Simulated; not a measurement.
**SnH+ (triplet): PBE, BLYP, r2SCAN, B97M-V, PBE0, B3LYP, wB97M-V, B2PLYP over vertical gaps between states, def2-QZVPP**

How well do these functionals follow the top wave-function level for SnH+ (triplet) over vertical gaps between states?

Computed with an electronic-structure code, Gaussian basis. Level: def2-QZVPP, all electrons in the functionals, frozen cores in the correlation of double hybrids and RPA.

Plan: PBE, BLYP, r2SCAN, B97M-V, PBE0, B3LYP, wB97M-V, B2PLYP, at charge 1, triplet; charge 1, singlet; charge 1, quintet.

6 further runs of the same task are left out: 6 set aside as unsound or not needed.

### Step 1. The system

The geometry is a PBE0/def2-TZVP stationary point (not a proven minimum). No spin-orbit coupling is included. Elements past krypton take def2 core potentials.

2 atoms, charge 1, spin multiplicity 3.

Atoms are counted from 1 here; the program's logs count them from 0.

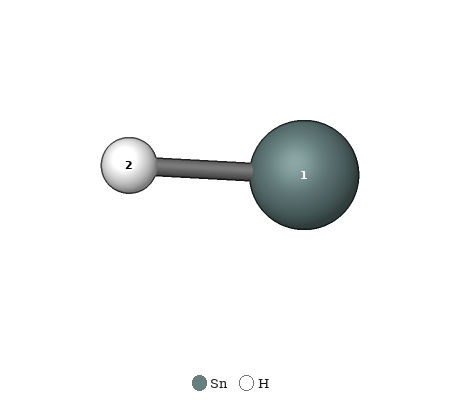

The structure; tin teal, hydrogen white; atoms are numbered from 1 in the order of the file.

No dispersion term is added; B97M-V, wB97M-V hold VV10 nonlocal correlation. B3LYP takes the VWN-RPA correlation.

The geometry shown and the zero of energy belong to the point charge 1, triplet. The yardstick, RCCSD(T), and other wave-function levels (R restricted, U unrestricted, valence and pair active spaces) come from earlier runs.

### Step 2. PBE, charge 1, triplet

in.yaml

```yaml
crystal:
  periodic: [false, false, false]
  atoms:
    - {symbol: Sn, position_ang: [0.000000, 0.000000, 0.000000]}
    - {symbol: H, position_ang: [0.000000, 0.000000, 1.881400]}
basis:
  gaussian: {orbitals: "def2-QZVPP.json"}
total_charge: 1
magnetization: {spin_polarized: true, initial_magnetization: 2}
hamiltonian: {xc: {name: PBE}}
output: {orbitals: {seedname: orbitals}}
```

Command:

```sh
$ dft run in.yaml --threads 1 --pin off --events-out ev --progress --plain --max-ram 2393MiB
```

What it wrote:

```text
Functional definition: PBE
  name "PBE"
  cite "Perdew, Burke & Ernzerhof, Phys. Rev. Lett. 77, 3865 (1996) doi:10.1103/PhysRevLett.77.3865"
  parent pbe
  parameter kappa = 0.804
  parameter beta = 0.06672455060314922
  exchange = pbe_x(kappa = kappa, mu = beta*pi^2/3)
  correlation = pbe_c(beta = beta)
471 factors; their error is unknown
mean field evaluation 1: about -5836.1994 eV, gradient 1.1e1 eV
mean field evaluation 2: about -5835.5470 eV, gradient 1.9e1 eV
mean field evaluation 4: about -5836.8974 eV, gradient 6.8e-1 eV
mean field evaluation 8: about -5836.8961 eV, gradient 8.7e-2 eV
mean field evaluation 16: about -5836.8167 eV, gradient 4.1e0 eV
mean field -5836.89616933 eV, -214.5019778325 hartree, gradient 4.1e-6 eV, S^2 2.005628; 1 other end points of the search recorded, 0 dependent functions left out
reference -5836.89621173 eV, -214.5019793907 hartree; 12, 10 occupied and 100, 102 virtual orbitals, 471 factors
Total energy: -5836.89621173 eV, -214.5019793907 hartree
```

It took 4.1 s on 1 thread of Arm Neoverse N1, shared host.

From the report: ⟨S²⟩ of the determinant 2.006 (pure triplet: 2.00).

### Step 3. PBE, charge 1, singlet

Changes to in.yaml since step 2:

```diff
@@ -8,3 +8,2 @@
 total_charge: 1
-magnetization: {spin_polarized: true, initial_magnetization: 2}
 hamiltonian: {xc: {name: PBE}}
```

The command is unchanged.

What it wrote:

```text
Functional definition: PBE
  name "PBE"
  cite "Perdew, Burke & Ernzerhof, Phys. Rev. Lett. 77, 3865 (1996) doi:10.1103/PhysRevLett.77.3865"
  parent pbe
  parameter kappa = 0.804
  parameter beta = 0.06672455060314922
  exchange = pbe_x(kappa = kappa, mu = beta*pi^2/3)
  correlation = pbe_c(beta = beta)
471 factors; their error is unknown
mean field evaluation 1: about -5837.5768 eV, gradient 2.0e1 eV
mean field evaluation 2: about -5836.6440 eV, gradient 2.6e1 eV
mean field evaluation 4: about -5839.0921 eV, gradient 1.2e0 eV
mean field evaluation 8: about -5839.0919 eV, gradient 6.4e-2 eV
mean field -5839.09186981 eV, -214.5826683370 hartree, gradient 7.6e-5 eV, S^2 0.000000; 0 other end points of the search recorded, 0 dependent functions left out
reference -5839.09190233 eV, -214.5826695318 hartree; 11, 11 occupied and 101, 101 virtual orbitals, 471 factors
Total energy: -5839.09190233 eV, -214.5826695318 hartree
```

It took 1.7 s on 1 thread of Arm Neoverse N1, shared host.

From charge 1, triplet: -50.6 kcal/mol.

### Step 4. PBE, charge 1, quintet

Changes to in.yaml since step 3:

```diff
@@ -8,2 +8,3 @@
 total_charge: 1
+magnetization: {spin_polarized: true, initial_magnetization: 4}
 hamiltonian: {xc: {name: PBE}}
```

The command is unchanged.

What it wrote:

```text
Functional definition: PBE
  name "PBE"
  cite "Perdew, Burke & Ernzerhof, Phys. Rev. Lett. 77, 3865 (1996) doi:10.1103/PhysRevLett.77.3865"
  parent pbe
  parameter kappa = 0.804
  parameter beta = 0.06672455060314922
  exchange = pbe_x(kappa = kappa, mu = beta*pi^2/3)
  correlation = pbe_c(beta = beta)
471 factors; their error is unknown
mean field evaluation 1: about -5830.1204 eV, gradient 4.8e0 eV
mean field evaluation 2: about -5830.1579 eV, gradient 5.6e0 eV
mean field evaluation 4: about -5830.2356 eV, gradient 2.6e-1 eV
mean field evaluation 8: about -5830.2337 eV, gradient 9.7e-4 eV
mean field -5830.23366784 eV, -214.2571354190 hartree, gradient 1.8e-5 eV, S^2 6.001601; 0 other end points of the search recorded, 0 dependent functions left out
reference -5830.23371149 eV, -214.2571370231 hartree; 13, 9 occupied and 99, 103 virtual orbitals, 471 factors
Total energy: -5830.23371149 eV, -214.2571370231 hartree
```

It took 3.1 s on 1 thread of Arm Neoverse N1, shared host.

From the report: ⟨S²⟩ of the determinant 6.002 (pure quintet: 6.00).

From charge 1, triplet: +153.6 kcal/mol.

### Step 5. BLYP, charge 1, triplet

Changes to in.yaml since step 4:

```diff
@@ -8,4 +8,3 @@
 total_charge: 1
-magnetization: {spin_polarized: true, initial_magnetization: 4}
-hamiltonian: {xc: {name: PBE}}
-output: {orbitals: {seedname: orbitals}}
+magnetization: {spin_polarized: true, initial_magnetization: 2}
+hamiltonian: {xc: {name: BLYP}}
```

Same command.

What it wrote:

```text
Functional definition: BLYP
  name "BLYP"
  cite "Becke, Phys. Rev. A 38, 3098 (1988) doi:10.1103/PhysRevA.38.3098"
  cite "Lee, Yang & Parr, Phys. Rev. B 37, 785 (1988) doi:10.1103/PhysRevB.37.785"
  parameter beta = 0.0042
  parameter a = 0.04918
  parameter b = 0.132
  parameter c = 0.2533
  parameter d = 0.349
  exchange = b88_x(beta = beta)
  correlation = lyp_c(a = a, b = b, c = c, d = d)
471 factors; their error is unknown
mean field evaluation 1: about -5835.0510 eV, gradient 1.1e1 eV
mean field evaluation 2: about -5834.2419 eV, gradient 2.0e1 eV
mean field evaluation 4: about -5835.7232 eV, gradient 3.8e0 eV
mean field evaluation 8: about -5835.7754 eV, gradient 1.5e0 eV
mean field evaluation 16: about -5835.7101 eV, gradient 4.0e0 eV
mean field -5835.78286528 eV, -214.4610646634 hartree, gradient 1.1e-5 eV, S^2 2.004560; 2 other end points of the search recorded, 0 dependent functions left out
reference -5835.78311544 eV, -214.4610738566 hartree; 12, 10 occupied and 100, 102 virtual orbitals, 471 factors
Total energy: -5835.78311544 eV, -214.4610738566 hartree
```

Run time: 5.5 s. Hardware: 1 thread of Arm Neoverse N1, shared host.

From the report: ⟨S²⟩ of the determinant 2.005 (pure triplet: 2.00).

### Step 6. BLYP, charge 1, singlet

Changes to in.yaml since step 5:

```diff
@@ -8,3 +8,2 @@
 total_charge: 1
-magnetization: {spin_polarized: true, initial_magnetization: 2}
 hamiltonian: {xc: {name: BLYP}}
```

Launched as before.

What it wrote:

```text
Functional definition: BLYP
  name "BLYP"
  cite "Becke, Phys. Rev. A 38, 3098 (1988) doi:10.1103/PhysRevA.38.3098"
  cite "Lee, Yang & Parr, Phys. Rev. B 37, 785 (1988) doi:10.1103/PhysRevB.37.785"
  parameter beta = 0.0042
  parameter a = 0.04918
  parameter b = 0.132
  parameter c = 0.2533
  parameter d = 0.349
  exchange = b88_x(beta = beta)
  correlation = lyp_c(a = a, b = b, c = c, d = d)
471 factors; their error is unknown
mean field evaluation 1: about -5836.4319 eV, gradient 2.1e1 eV
mean field evaluation 2: about -5835.3023 eV, gradient 2.7e1 eV
mean field evaluation 4: about -5838.0855 eV, gradient 1.3e0 eV
mean field evaluation 8: about -5838.0862 eV, gradient 6.9e-3 eV
mean field -5838.08617925 eV, -214.5457098904 hartree, gradient 7.1e-5 eV, S^2 0.000000; 0 other end points of the search recorded, 0 dependent functions left out
reference -5838.08642472 eV, -214.5457189114 hartree; 11, 11 occupied and 101, 101 virtual orbitals, 471 factors
Total energy: -5838.08642472 eV, -214.5457189114 hartree
```

Run time: 2 s. Hardware: 1 thread of Arm Neoverse N1, shared host.

From charge 1, triplet: -53.1 kcal/mol.

### Step 7. BLYP, charge 1, quintet

Changes to in.yaml since step 6:

```diff
@@ -8,2 +8,3 @@
 total_charge: 1
+magnetization: {spin_polarized: true, initial_magnetization: 4}
 hamiltonian: {xc: {name: BLYP}}
```

Launched as before.

What it wrote:

```text
Functional definition: BLYP
  name "BLYP"
  cite "Becke, Phys. Rev. A 38, 3098 (1988) doi:10.1103/PhysRevA.38.3098"
  cite "Lee, Yang & Parr, Phys. Rev. B 37, 785 (1988) doi:10.1103/PhysRevB.37.785"
  parameter beta = 0.0042
  parameter a = 0.04918
  parameter b = 0.132
  parameter c = 0.2533
  parameter d = 0.349
  exchange = b88_x(beta = beta)
  correlation = lyp_c(a = a, b = b, c = c, d = d)
471 factors; their error is unknown
mean field evaluation 1: about -5828.5663 eV, gradient 4.7e0 eV
mean field evaluation 2: about -5828.6082 eV, gradient 5.5e0 eV
mean field evaluation 4: about -5828.6863 eV, gradient 2.5e-1 eV
mean field evaluation 8: about -5828.6843 eV, gradient 8.2e-4 eV
mean field -5828.68433470 eV, -214.2001984759 hartree, gradient 2.6e-5 eV, S^2 6.000930; 0 other end points of the search recorded, 0 dependent functions left out
reference -5828.68459814 eV, -214.2002081573 hartree; 13, 9 occupied and 99, 103 virtual orbitals, 471 factors
Total energy: -5828.68459814 eV, -214.2002081573 hartree
```

It took 3.5 s on 1 thread of Arm Neoverse N1, shared host.

From the report: ⟨S²⟩ of the determinant 6.001 (pure quintet: 6.00).

From charge 1, triplet: +163.7 kcal/mol.

### Step 8. r2SCAN, charge 1, triplet

Changes to in.yaml since step 7:

```diff
@@ -8,3 +8,3 @@
 total_charge: 1
-magnetization: {spin_polarized: true, initial_magnetization: 4}
-hamiltonian: {xc: {name: BLYP}}
+magnetization: {spin_polarized: true, initial_magnetization: 2}
+hamiltonian: {xc: {name: r2SCAN}}
```

Launched as before.

What it wrote:

```text
Functional definition: r2SCAN
  name "r2SCAN"
  cite "Furness, Kaplan, Ning, Perdew & Sun, J. Phys. Chem. Lett. 11, 8208 (2020) doi:10.1021/acs.jpclett.0c02405"
  cite "Furness, Kaplan, Ning, Perdew & Sun, J. Phys. Chem. Lett. 11, 9248 (2020) doi:10.1021/acs.jpclett.0c03077"
  parent r2scan
  parameter k0 = 0.174
  parameter k1 = 0.065
  parameter a1 = 4.9479
  exchange = r2scan_x(k0 = k0, k1 = k1, a1 = a1)
  correlation = r2scan_c
471 factors; their error is unknown
mean field evaluation 1: about -5838.5625 eV, gradient 1.1e1 eV
mean field evaluation 2: about -5838.3679 eV, gradient 1.6e1 eV
mean field evaluation 4: about -5839.1571 eV, gradient 7.3e-1 eV
mean field evaluation 8: about -5839.1582 eV, gradient 7.4e-3 eV
mean field evaluation 16: about -5839.1587 eV, gradient 1.0e-1 eV
mean field -5839.15820287 eV, -214.5851060319 hartree, gradient 8.9e-5 eV, S^2 2.014220; 1 other end points of the search recorded, 0 dependent functions left out
reference -5839.15821658 eV, -214.5851065356 hartree; 12, 10 occupied and 100, 102 virtual orbitals, 471 factors
Total energy: -5839.15821658 eV, -214.5851065356 hartree
```

Run time: 9 s. Hardware: 1 thread of Arm Neoverse N1, shared host.

From the report: ⟨S²⟩ of the determinant 2.014 (pure triplet: 2.00).

### Step 9. r2SCAN, charge 1, singlet

Changes to in.yaml since step 8:

```diff
@@ -8,3 +8,2 @@
 total_charge: 1
-magnetization: {spin_polarized: true, initial_magnetization: 2}
 hamiltonian: {xc: {name: r2SCAN}}
```

Same command.

What it wrote:

```text
Functional definition: r2SCAN
  name "r2SCAN"
  cite "Furness, Kaplan, Ning, Perdew & Sun, J. Phys. Chem. Lett. 11, 8208 (2020) doi:10.1021/acs.jpclett.0c02405"
  cite "Furness, Kaplan, Ning, Perdew & Sun, J. Phys. Chem. Lett. 11, 9248 (2020) doi:10.1021/acs.jpclett.0c03077"
  parent r2scan
  parameter k0 = 0.174
  parameter k1 = 0.065
  parameter a1 = 4.9479
  exchange = r2scan_x(k0 = k0, k1 = k1, a1 = a1)
  correlation = r2scan_c
471 factors; their error is unknown
mean field evaluation 1: about -5840.0074 eV, gradient 1.8e1 eV
mean field evaluation 2: about -5839.8463 eV, gradient 2.0e1 eV
mean field evaluation 4: about -5841.1494 eV, gradient 7.9e-1 eV
mean field evaluation 8: about -5841.1484 eV, gradient 1.7e-2 eV
mean field -5841.14835632 eV, -214.6582428223 hartree, gradient 3.2e-5 eV, S^2 0.000000; 0 other end points of the search recorded, 0 dependent functions left out
reference -5841.14836602 eV, -214.6582431786 hartree; 11, 11 occupied and 101, 101 virtual orbitals, 471 factors
Total energy: -5841.14836602 eV, -214.6582431786 hartree
```

Run time: 3.3 s. Hardware: 1 thread of Arm Neoverse N1, shared host.

From charge 1, triplet: -45.9 kcal/mol.

### Step 10. r2SCAN, charge 1, quintet

Changes to in.yaml since step 9:

```diff
@@ -8,2 +8,3 @@
 total_charge: 1
+magnetization: {spin_polarized: true, initial_magnetization: 4}
 hamiltonian: {xc: {name: r2SCAN}}
```

Launched as before.

What it wrote:

```text
Functional definition: r2SCAN
  name "r2SCAN"
  cite "Furness, Kaplan, Ning, Perdew & Sun, J. Phys. Chem. Lett. 11, 8208 (2020) doi:10.1021/acs.jpclett.0c02405"
  cite "Furness, Kaplan, Ning, Perdew & Sun, J. Phys. Chem. Lett. 11, 9248 (2020) doi:10.1021/acs.jpclett.0c03077"
  parent r2scan
  parameter k0 = 0.174
  parameter k1 = 0.065
  parameter a1 = 4.9479
  exchange = r2scan_x(k0 = k0, k1 = k1, a1 = a1)
  correlation = r2scan_c
471 factors; their error is unknown
mean field evaluation 1: about -5832.8489 eV, gradient 5.5e0 eV
mean field evaluation 2: about -5832.8990 eV, gradient 5.5e0 eV
mean field evaluation 4: about -5832.9658 eV, gradient 2.6e-1 eV
mean field evaluation 8: about -5832.9644 eV, gradient 4.5e-4 eV
mean field -5832.96441598 eV, -214.3574885618 hartree, gradient 2.0e-5 eV, S^2 6.003508; 0 other end points of the search recorded, 0 dependent functions left out
reference -5832.96442908 eV, -214.3574890432 hartree; 13, 9 occupied and 99, 103 virtual orbitals, 471 factors
Total energy: -5832.96442908 eV, -214.3574890432 hartree
```

It took 6 s on 1 thread of Arm Neoverse N1, shared host.

From the report: ⟨S²⟩ of the determinant 6.004 (pure quintet: 6.00).

From charge 1, triplet: +142.8 kcal/mol.

### Step 11. B97M-V, charge 1, triplet

Changes to in.yaml since step 10:

```diff
@@ -8,3 +8,3 @@
 total_charge: 1
-magnetization: {spin_polarized: true, initial_magnetization: 4}
-hamiltonian: {xc: {name: r2SCAN}}
+magnetization: {spin_polarized: true, initial_magnetization: 2}
+hamiltonian: {xc: {name: B97M-V}}
```

Same command.

What it wrote, cut to the lines that bear on the results:

```text
Functional definition: B97M-V
  name "B97M-V"
  cite "Mardirossian & Head-Gordon, J. Chem. Phys. 142, 074111 (2015) doi:10.1063/1.4907719"
  cite "Becke, J. Chem. Phys. 107, 8554 (1997) doi:10.1063/1.475007"
  cite "Vydrov & Van Voorhis, J. Chem. Phys. 133, 244103 (2010) doi:10.1063/1.3521275"
  # Of w^i u^j: cxij and so on, Table III.
[...]
  gx(w, u) = cx00 + cx01*u + cx02*u^2 + (cx10 + cx11*u)*w
  gss(w, u) = css00 + css02*u^2 + css10*w + (css32*w^3 + css42*w^4)*u^2
  gos(w, u) = cos00 + cos01*u + cos03*u^3 + cos10*w + cos32*w^3*u^2
[...]
      + integral(e_c_pw_mod_opposite_spin*gos(b97_w_opposite, b97_u_opposite)) + vv10(b, c)
471 factors; their error is unknown
[...]
mean field -5836.79000171 eV, -214.4980762444 hartree, gradient 2.2e-5 eV, S^2 2.004698; 1 other end points of the search recorded, 0 dependent functions left out
reference -5836.79006425 eV, -214.4980785428 hartree; 12, 10 occupied and 100, 102 virtual orbitals, 471 factors
Total energy: -5836.79006425 eV, -214.4980785428 hartree
```

Run time: 17 s. Hardware: 1 thread of Arm Neoverse N1, shared host.

From the report: ⟨S²⟩ of the determinant 2.005 (pure triplet: 2.00).

### Step 12. B97M-V, charge 1, singlet

Changes to in.yaml since step 11:

```diff
@@ -8,3 +8,2 @@
 total_charge: 1
-magnetization: {spin_polarized: true, initial_magnetization: 2}
 hamiltonian: {xc: {name: B97M-V}}
```

Same command.

What it wrote, cut to the lines that bear on the results:

```text
Functional definition: B97M-V
  name "B97M-V"
  cite "Mardirossian & Head-Gordon, J. Chem. Phys. 142, 074111 (2015) doi:10.1063/1.4907719"
  cite "Becke, J. Chem. Phys. 107, 8554 (1997) doi:10.1063/1.475007"
  cite "Vydrov & Van Voorhis, J. Chem. Phys. 133, 244103 (2010) doi:10.1063/1.3521275"
  # Of w^i u^j: cxij and so on, Table III.
[...]
  gx(w, u) = cx00 + cx01*u + cx02*u^2 + (cx10 + cx11*u)*w
  gss(w, u) = css00 + css02*u^2 + css10*w + (css32*w^3 + css42*w^4)*u^2
  gos(w, u) = cos00 + cos01*u + cos03*u^3 + cos10*w + cos32*w^3*u^2
[...]
      + integral(e_c_pw_mod_opposite_spin*gos(b97_w_opposite, b97_u_opposite)) + vv10(b, c)
471 factors; their error is unknown
[...]
mean field -5839.22204210 eV, -214.5874520802 hartree, gradient 1.4e-5 eV, S^2 0.000000; 0 other end points of the search recorded, 0 dependent functions left out
reference -5839.22209013 eV, -214.5874538453 hartree; 11, 11 occupied and 101, 101 virtual orbitals, 471 factors
Total energy: -5839.22209013 eV, -214.5874538453 hartree
```

Run time: 7 s. Hardware: 1 thread of Arm Neoverse N1, shared host.

From charge 1, triplet: -56.1 kcal/mol.

### Step 13. B97M-V, charge 1, quintet

Changes to in.yaml since step 12:

```diff
@@ -8,2 +8,3 @@
 total_charge: 1
+magnetization: {spin_polarized: true, initial_magnetization: 4}
 hamiltonian: {xc: {name: B97M-V}}
```

The command is unchanged.

What it wrote, cut to the lines that bear on the results:

```text
Functional definition: B97M-V
  name "B97M-V"
  cite "Mardirossian & Head-Gordon, J. Chem. Phys. 142, 074111 (2015) doi:10.1063/1.4907719"
  cite "Becke, J. Chem. Phys. 107, 8554 (1997) doi:10.1063/1.475007"
  cite "Vydrov & Van Voorhis, J. Chem. Phys. 133, 244103 (2010) doi:10.1063/1.3521275"
  # Of w^i u^j: cxij and so on, Table III.
[...]
  gx(w, u) = cx00 + cx01*u + cx02*u^2 + (cx10 + cx11*u)*w
  gss(w, u) = css00 + css02*u^2 + css10*w + (css32*w^3 + css42*w^4)*u^2
  gos(w, u) = cos00 + cos01*u + cos03*u^3 + cos10*w + cos32*w^3*u^2
[...]
      + integral(e_c_pw_mod_opposite_spin*gos(b97_w_opposite, b97_u_opposite)) + vv10(b, c)
471 factors; their error is unknown
[...]
mean field -5829.94413822 eV, -214.2464954014 hartree, gradient 1.8e-5 eV, S^2 6.001727; 0 other end points of the search recorded, 0 dependent functions left out
reference -5829.94420380 eV, -214.2464978117 hartree; 13, 9 occupied and 99, 103 virtual orbitals, 471 factors
Total energy: -5829.94420380 eV, -214.2464978117 hartree
```

Run time: 11 s. Hardware: 1 thread of Arm Neoverse N1, shared host.

From the report: ⟨S²⟩ of the determinant 6.002 (pure quintet: 6.00).

From charge 1, triplet: +157.9 kcal/mol.

### Step 14. PBE0, charge 1, triplet

Changes to in.yaml since step 13:

```diff
@@ -8,3 +8,4 @@
 total_charge: 1
-magnetization: {spin_polarized: true, initial_magnetization: 4}
-hamiltonian: {xc: {name: B97M-V}}
+magnetization: {spin_polarized: true, initial_magnetization: 2}
+hamiltonian: {xc: {name: PBE0}}
+output: {orbitals: {seedname: orbitals}}
```

Same command.

What it wrote:

```text
Functional definition: PBE0
  name "PBE0"
  cite "Adamo & Barone, J. Chem. Phys. 110, 6158 (1999) doi:10.1063/1.478522"
  cite "Perdew, Burke & Ernzerhof, Phys. Rev. Lett. 77, 3865 (1996) doi:10.1103/PhysRevLett.77.3865"
  parent pbe
  parameter a = 0.25
  parameter kappa = 0.804
  parameter beta = 0.06672455060314922
  exchange = (1 - a)*pbe_x(kappa = kappa, mu = beta*pi^2/3) + a*exact_x
  correlation = pbe_c(beta = beta)
523 factors; their error is unknown
mean field evaluation 1: about -5836.5908 eV, gradient 1.0e1 eV
mean field evaluation 2: about -5836.6311 eV, gradient 1.2e1 eV
mean field evaluation 4: about -5837.0727 eV, gradient 5.1e-1 eV
mean field evaluation 8: about -5837.1444 eV, gradient 1.2e-1 eV
mean field evaluation 16: about -5837.1445 eV, gradient 1.9e-5 eV
mean field -5837.14452486 eV, -214.5111047299 hartree, gradient 1.9e-5 eV, S^2 2.010695; 0 other end points of the search recorded, 0 dependent functions left out
reference -5837.14455567 eV, -214.5111058622 hartree; 12, 10 occupied and 100, 102 virtual orbitals, 523 factors
Total energy: -5837.14455567 eV, -214.5111058622 hartree
```

Run time: 3.6 s. Hardware: 1 thread of Arm Neoverse N1, shared host.

From the report: ⟨S²⟩ of the determinant 2.011 (pure triplet: 2.00).

### Step 15. PBE0, charge 1, singlet

Changes to in.yaml since step 14:

```diff
@@ -8,3 +8,2 @@
 total_charge: 1
-magnetization: {spin_polarized: true, initial_magnetization: 2}
 hamiltonian: {xc: {name: PBE0}}
```

The command is unchanged.

What it wrote:

```text
Functional definition: PBE0
  name "PBE0"
  cite "Adamo & Barone, J. Chem. Phys. 110, 6158 (1999) doi:10.1063/1.478522"
  cite "Perdew, Burke & Ernzerhof, Phys. Rev. Lett. 77, 3865 (1996) doi:10.1103/PhysRevLett.77.3865"
  parent pbe
  parameter a = 0.25
  parameter kappa = 0.804
  parameter beta = 0.06672455060314922
  exchange = (1 - a)*pbe_x(kappa = kappa, mu = beta*pi^2/3) + a*exact_x
  correlation = pbe_c(beta = beta)
523 factors; their error is unknown
mean field evaluation 1: about -5838.1668 eV, gradient 1.7e1 eV
mean field evaluation 2: about -5838.5399 eV, gradient 1.6e1 eV
mean field evaluation 4: about -5839.1909 eV, gradient 4.7e-1 eV
mean field evaluation 8: about -5839.2606 eV, gradient 2.2e-2 eV
mean field -5839.26063562 eV, -214.5888703659 hartree, gradient 7.8e-5 eV, S^2 0.000000; 0 other end points of the search recorded, 0 dependent functions left out
reference -5839.26065960 eV, -214.5888712474 hartree; 11, 11 occupied and 101, 101 virtual orbitals, 523 factors
Total energy: -5839.26065960 eV, -214.5888712474 hartree
```

It took 1.9 s on 1 thread of Arm Neoverse N1, shared host.

From charge 1, triplet: -48.8 kcal/mol.

(Part 1 of 2 ends here.)
